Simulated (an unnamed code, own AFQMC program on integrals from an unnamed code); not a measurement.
# BC+ (triplet): quantum Monte Carlo beside coupled cluster, cc-pVTZ, part 2 of 2

unnamed code, Gaussian basis, and an in-house AFQMC program on its integrals; all values are calculated; cc-pVTZ, frozen cores.

**12. CCSDT(Q) on UHF**

in.yaml reads:

```yaml
crystal:
  periodic: [false, false, false]
  atoms:
    - {symbol: B, position_ang: [0.000000, 0.000000, 0.000000]}
    - {symbol: C, position_ang: [0.000000, 0.000000, 1.488912]}
basis:
  gaussian: {orbitals: cc-pVTZ}
total_charge: 1
magnetization: {spin_polarized: true, initial_magnetization: 2}
correlation: {method: ccsdt_q, electrons: outside_noble_gas}
```

Launch:

```sh
$ dft run in.yaml --threads 1 --pin off --events-out ev --progress --plain --max-ram 24576MiB --backend cuda --devices 0, --max-vram 18GiB
```

The log of the run (excerpt; [...] marks lines left out):

```text
Functional definition: HF
  name "HF"
  cite "Fock, Z. Phys. 61, 126 (1930) doi:10.1007/BF01340294"
  parent pbe
[...]
706 factors; integrals over basis functions are off by at most 1.9e-7 eV
[...]
mean field -1687.43256783 eV, -62.0120030850 hartree, gradient 2.1e-6 eV, S^2 2.936746; 11 other end points of the search recorded, 0 dependent functions left out
determinant -1687.43256783 eV, -62.0120030850 hartree, with singles and doubles -1690.84330423 eV, -62.1373453355 hartree
determinant -1686.62858884 eV, -61.9824574018 hartree, with singles and doubles -1690.32102148 eV, -62.1181517988 hartree
determinant -1686.33045079 eV, -61.9715010306 hartree, with singles and doubles -1690.47691372 eV, -62.1238807329 hartree
determinant -1685.89004517 eV, -61.9553164227 hartree, with singles and doubles -1690.08172928 eV, -62.1093579727 hartree
[...]
determinant -1687.43256783 eV, -62.0120030850 hartree, with singles and doubles -1690.88416254 eV, -62.1388468508 hartree
determinant -1686.62858884 eV, -61.9824574018 hartree, with singles and doubles -1690.42213592 eV, -62.1218676859 hartree
determinant -1686.33045079 eV, -61.9715010306 hartree, with singles and doubles -1690.53127248 eV, -62.1258783805 hartree
determinant -1684.89400080 eV, -61.9187124672 hartree, with singles and doubles -1690.74659797 eV, -62.1337914463 hartree
2 core orbitals not correlated: weight in the atoms' cores, before any rotation towards them, 1.000 or more for the frozen orbitals, at most 0.000 for the correlated occupied ones
reference -1687.43256783 eV, -62.0120030850 hartree; 4, 2 occupied and 54, 56 virtual orbitals, 706 factors
second order -2.66944226 eV of doubles, -0.00000000 eV of singles
cycle   1  -3.04729612 eV  change   -3.8e-1 eV  update   6.9e-2
[...]
cycle  33  -3.79114108 eV  change   -5.2e-7 eV  update   2.6e-7
perturbative correction -0.03719084 eV, -0.0013667381 hartree
Total energy: -1691.26089975 eV, -62.1526916879 hartree
```

Run time: 29 s. Hardware: 1 × NVIDIA H100 80GB HBM3 with 1 thread of AMD EPYC 7R13 (Zen 3), shared host; peak host memory 1.6 GiB.

From the report: ⟨S²⟩ of the determinant 2.937 (pure triplet: 2.00); correlation -3.8283 eV; T1 0.114; largest double amplitude 0.34. The determinant is far from a pure spin state, so its energy mixes those of several spin states (harmless only where they are near-degenerate, as at dissociation).

**13. CCSD(T) on UHF**

in.yaml reads:

```yaml
crystal:
  periodic: [false, false, false]
  atoms:
    - {symbol: B, position_ang: [0.000000, 0.000000, 0.000000]}
    - {symbol: C, position_ang: [0.000000, 0.000000, 1.488912]}
basis:
  gaussian: {orbitals: def2-TZVPP}
total_charge: 1
magnetization: {spin_polarized: true, initial_magnetization: 2}
correlation: {method: ccsd_t, electrons: outside_noble_gas}
```

The command is unchanged.

The log of the run (excerpt; [...] marks lines left out):

```text
Functional definition: HF
  name "HF"
  cite "Fock, Z. Phys. 61, 126 (1930) doi:10.1007/BF01340294"
  parent pbe
[...]
392 factors; integrals over basis functions are off by at most 1.0e-3 eV
[...]
mean field -1687.48153991 eV, -62.0138027755 hartree, gradient 2.3e-6 eV, S^2 2.937372; 9 other end points of the search recorded, 0 dependent functions left out
determinant -1687.48153991 eV, -62.0138027755 hartree, with singles and doubles -1690.87239687 eV, -62.1384144706 hartree
determinant -1686.67445937 eV, -61.9841431128 hartree, with singles and doubles -1690.34285211 eV, -62.1189540596 hartree
determinant -1686.37796052 eV, -61.9732469812 hartree, with singles and doubles -1690.50145545 eV, -62.1247826248 hartree
determinant -1685.93400640 eV, -61.9569319679 hartree, with singles and doubles -1690.10141116 eV, -62.1100812681 hartree
[...]
determinant -1686.67445937 eV, -61.9841431128 hartree, with singles and doubles -1690.44627013 eV, -62.1227546016 hartree
determinant -1686.37796052 eV, -61.9732469812 hartree, with singles and doubles -1690.55587133 eV, -62.1267823716 hartree
determinant -1684.93031081 eV, -61.9200468356 hartree, with singles and doubles -1690.76206068 eV, -62.1343596903 hartree
2 core orbitals not correlated: weight in the atoms' cores, before any rotation towards them, 1.000 or more for the frozen orbitals, at most 0.000 for the correlated occupied ones
reference -1687.48153991 eV, -62.0138027755 hartree; 4, 2 occupied and 56, 58 virtual orbitals, 392 factors
second order -2.64592668 eV of doubles, -0.00000000 eV of singles
cycle   1  -3.42960318 eV  change   -1.6e-7 eV  update   2.7e-6
perturbative correction -0.20112285 eV, -0.0073911285 hartree
WARN: the results are in doubt because among natural orbitals full CI differs from the method by -0.082 eV
Total energy: -1691.11226594 eV, -62.1472294964 hartree
In doubt: among natural orbitals full CI differs from the method by -0.082 eV
```

Run time: 21 s. Hardware: 1 × NVIDIA H100 80GB HBM3 with 1 thread of AMD EPYC 7R13 (Zen 3), shared host; peak host memory 1.6 GiB.

From the report: ⟨S²⟩ of the determinant 2.937 (pure triplet: 2.00); correlation -3.6307 eV; T1 0.068; largest double amplitude 0.11. The determinant is far from a pure spin state, so its energy mixes those of several spin states (harmless only where they are near-degenerate, as at dissociation). Mind the lines of doubt at the end of the log.

**14. CCSD(T) on UHF**

in.yaml, as its differences from that of step 13:

```diff
@@ -6,3 +6,3 @@
 basis:
-  gaussian: {orbitals: def2-TZVPP}
+  gaussian: {orbitals: "def2-QZVPP.json"}
 total_charge: 1
```

Same command.

The log of the run (excerpt; [...] marks lines left out):

```text
Functional definition: HF
  name "HF"
  cite "Fock, Z. Phys. 61, 126 (1930) doi:10.1007/BF01340294"
  parent pbe
[...]
698 factors; integrals over basis functions are off by at most 1.2e-3 eV
[...]
mean field -1687.53960536 eV, -62.0159366416 hartree, gradient 1.6e-6 eV, S^2 2.937379; 9 other end points of the search recorded, 0 dependent functions left out
determinant -1687.53960536 eV, -62.0159366416 hartree, with singles and doubles -1691.13843561 eV, -62.1481912138 hartree
determinant -1686.73773846 eV, -61.9864685764 hartree, with singles and doubles -1690.63952171 eV, -62.1298564661 hartree
determinant -1686.44070480 eV, -61.9755527909 hartree, with singles and doubles -1690.78466876 eV, -62.1351905217 hartree
determinant -1685.99465422 eV, -61.9591607343 hartree, with singles and doubles -1690.42146476 eV, -62.1218430212 hartree
[...]
determinant -1686.73773846 eV, -61.9864685764 hartree, with singles and doubles -1690.68500556 eV, -62.1315279669 hartree
determinant -1686.44070480 eV, -61.9755527909 hartree, with singles and doubles -1690.79037382 eV, -62.1354001790 hartree
determinant -1684.98912600 eV, -61.9222082539 hartree, with singles and doubles -1691.07072608 eV, -62.1457029347 hartree
2 core orbitals not correlated: weight in the atoms' cores, before any rotation towards them, 1.000 or more for the frozen orbitals, at most 0.000 for the correlated occupied ones
reference -1687.53960536 eV, -62.0159366416 hartree; 4, 2 occupied and 108, 110 virtual orbitals, 698 factors
second order -2.85978474 eV of doubles, -0.00000000 eV of singles
cycle   1  -3.60340489 eV  change    5.3e-7 eV  update   3.3e-6
perturbative correction -0.21916603 eV, -0.0080542031 hartree
WARN: the results are in doubt because among natural orbitals full CI differs from the method by -0.083 eV
Total energy: -1691.36217628 eV, -62.1564135319 hartree
In doubt: among natural orbitals full CI differs from the method by -0.083 eV
```

It took 22 s on 1 × NVIDIA H100 80GB HBM3 with 1 thread of AMD EPYC 7R13 (Zen 3), shared host; peak host memory 1.6 GiB.

From the report: ⟨S²⟩ of the determinant 2.937 (pure triplet: 2.00); correlation -3.8226 eV; T1 0.068; largest double amplitude 0.11. The determinant is far from a pure spin state, so its energy mixes those of several spin states (harmless only where they are near-degenerate, as at dissociation). The program marks this result as in doubt; its last lines say why.

**15. Phaseless AFQMC, CISD trial on UHF**

It reads the integrals that the CCSD(T) run on this determinant wrote.

Launch:

```sh
$ afqmc ham --method phaseless --trial cisd --walkers 3200 --populations 20 --least-time 60 --time-step 0.005 --steps-per-block 50 --equilibration-blocks 28 --max-blocks 4000 --target-error 0.00015 --factor-cut 1e-05 --start spin_pure --seed 5807 --release-times 0.24,0.51,0.99,1.62,2.4 --release-step 0.03 --release-every 3 --taylor-order 6
```

The log of the run:

```text
orbitals 58  electrons 4 2  factors 361 of 361
reference energy -62.01200268 Eh
CCSD correlation -0.12684358 Eh in 19 cycles, weight of the determinant in the CISD state 0.8531
energy of the start -62.121832 Eh
 block  time / (1/Eh)  mean weight  energy / Eh
     1     0.250  0.9998  -62.132504
     2     0.500  0.9996  -62.138483
     3     0.750  1.0002  -62.142415
     4     1.000  1.0000  -62.144686
     5     1.250  0.9999  -62.146898
     6     1.500  1.0000  -62.148661
     7     1.750  0.9999  -62.149644
     8     2.000  1.0001  -62.150030
     9     2.250  0.9998  -62.151139
    10     2.500  1.0002  -62.150821
    13     3.250  0.9999  -62.151843
    17     4.250  1.0002  -62.151975
    21     5.250  1.0003  -62.152361
    25     6.250  0.9997  -62.152399
    29     7.250  1.0003  -62.151617
    33     8.250  0.9998  -62.152686
    37     9.250  1.0002  -62.151015
    41    10.250  0.9998  -62.152607
    45    11.250  1.0002  -62.152580
    49    12.250  1.0004  -62.152346
    53    13.250  0.9996  -62.153158
    57    14.250  1.0003  -62.150922
    61    15.250  0.9999  -62.151846
    65    16.250  1.0000  -62.150726
    69    17.250  1.0002  -62.151921
    73    18.250  0.9999  -62.151812
    77    19.250  1.0003  -62.151358
    81    20.250  1.0001  -62.152563
    85    21.250  1.0001  -62.152308
    89    22.250  1.0003  -62.153493
    93    23.250  1.0002  -62.151546
    97    24.250  1.0001  -62.152716
   101    25.250  1.0000  -62.151712
   105    26.250  1.0001  -62.152637
   109    27.250  1.0002  -62.152358
   113    28.250  0.9998  -62.152351
   117    29.250  1.0001  -62.152968
   121    30.250  0.9997  -62.154063
   125    31.250  0.9999  -62.153472
   129    32.250  1.0001  -62.152090
   133    33.250  1.0004  -62.152618
   137    34.250  1.0003  -62.153199
   141    35.250  1.0002  -62.152160
   145    36.250  0.9997  -62.152873
   149    37.250  1.0001  -62.151710
   153    38.250  0.9995  -62.153106
   157    39.250  1.0004  -62.152460
   161    40.250  1.0006  -62.152525
   165    41.250  1.0000  -62.152557
   169    42.250  0.9999  -62.151610
   173    43.250  1.0001  -62.153027
   177    44.250  0.9999  -62.152439
error from the spread of 20 populations
released: time / (1/Eh)  energy / Eh  error  mean overlap
  0.24  -62.153000  0.000147  0.9971
  0.51  -62.153238  0.000125  0.9967
  0.99  -62.154510  0.000957  0.9949
  1.62  -62.154029  0.000128  0.9928
  2.40  -62.154265  0.000252  0.9871
energy -62.152301 +/- 0.000143 Eh
```

Hardware: 1 × NVIDIA H100 80GB HBM3 with 2 threads of AMD EPYC 7R13 (Zen 3), shared host.

Energy -1691.2503 ± 0.0039 eV. Caveats: constraint bias not in the error; large difference.

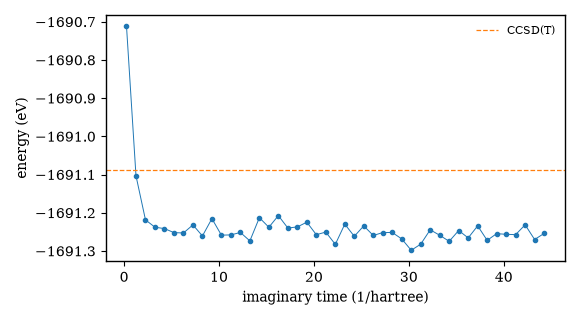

Block energies along the walk.

**16. All levels side by side**

On the ROHF determinant, counted from CCSDT(Q) (a yardstick, not exact):

```
                                                level  energy (eV)  from CCSDT(Q) (kcal/mol)  statistical error (kcal/mol)
                                                   HF   -1684.7933                   +149.06                                     
                                                  MP2   -1689.8289                    +32.93                                     
                                                 CCSD   -1690.7074                    +12.68                                     
                                              CCSD(T)   -1691.2004                     +1.31                                     
                                             CCSDT(Q)   -1691.2570                      0.00                                     
Phaseless AFQMC, CISD trial, step 0.005, 3200 walkers   -1691.1020                     +3.57                          0.09
```

On the UHF determinant, counted from CCSDT(Q) (a yardstick, not exact):

```
                                                level  energy (eV)  from CCSDT(Q) (kcal/mol)  statistical error (kcal/mol)
                                                   HF   -1687.4326                    +88.28                                       
                                                  MP2   -1690.1020                    +26.72                                       
                                                 CCSD   -1690.8842                     +8.69                                       
                                              CCSD(T)   -1691.0887                     +3.97                                       
                                             CCSDT(Q)   -1691.2609                      0.00                                       
Phaseless AFQMC, CISD trial, step 0.005, 3200 walkers   -1691.2503                     +0.25                          0.09
```

The functionals' totals stand on their own zeros and serve differences with other points: PBE -1692.572 eV; r2SCAN -1694.289 eV; PBE0 -1692.813 eV; B3LYP -1695.121 eV; wB97M-V -1694.430 eV; B2PLYP -1693.471 eV.

**17. Summary of results**

The summary covers parts 1 to 2.

```
                                         quantity                  value
                    CCSD(T) on ROHF from CCSDT(Q)         +1.31 kcal/mol
Phaseless AFQMC, CISD trial on ROHF from CCSDT(Q)  +3.57 ± 0.09 kcal/mol
                     CCSD(T) on UHF from CCSDT(Q)         +3.97 kcal/mol
 Phaseless AFQMC, CISD trial on UHF from CCSDT(Q)  +0.25 ± 0.09 kcal/mol
```

**Reading.** On ROHF the phaseless walk with the CISD trial lies +3.57 kcal/mol from CCSDT(Q), 38 times its error bar. On UHF the phaseless walk with the CISD trial lies +0.25 kcal/mol from CCSDT(Q), within three error bars. Error bars are statistical and leave out the constraint, the time step and what remains of the start.
